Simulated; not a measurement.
Atomic cadmium (Cd); electrons: [Kr] 4d10 5s2. Theory: non-relativistic Kohn-Sham, PBE, spin-unpolarised, spherical densities, point nucleus (computed with the in-house radial solver).

Wanted: the radial probability densities P² of 3s, 4d and 5s.

3s: outer maximum at 0.336 bohr, ⟨r⟩ = 0.371 bohr, 2 nodes, eigenvalue −691.7 eV; 4d: outer maximum at 0.975 bohr, ⟨r⟩ = 1.27 bohr, 1 node, eigenvalue −12.6 eV; 5s: outer maximum at 2.44 bohr, ⟨r⟩ = 3.03 bohr, 4 nodes, eigenvalue −5.28 eV.

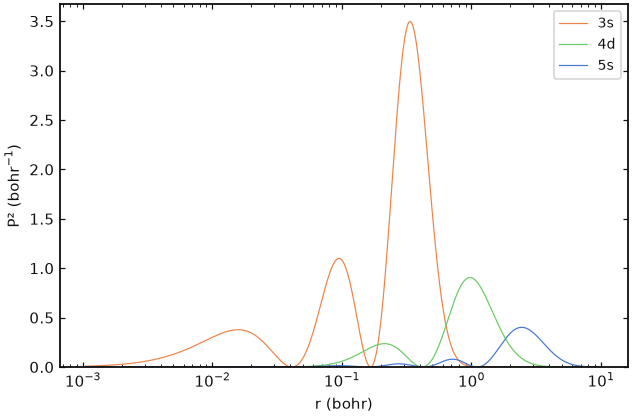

Cost: the run behind this needed 0.09 s (wall time) on one thread (processor not recorded).
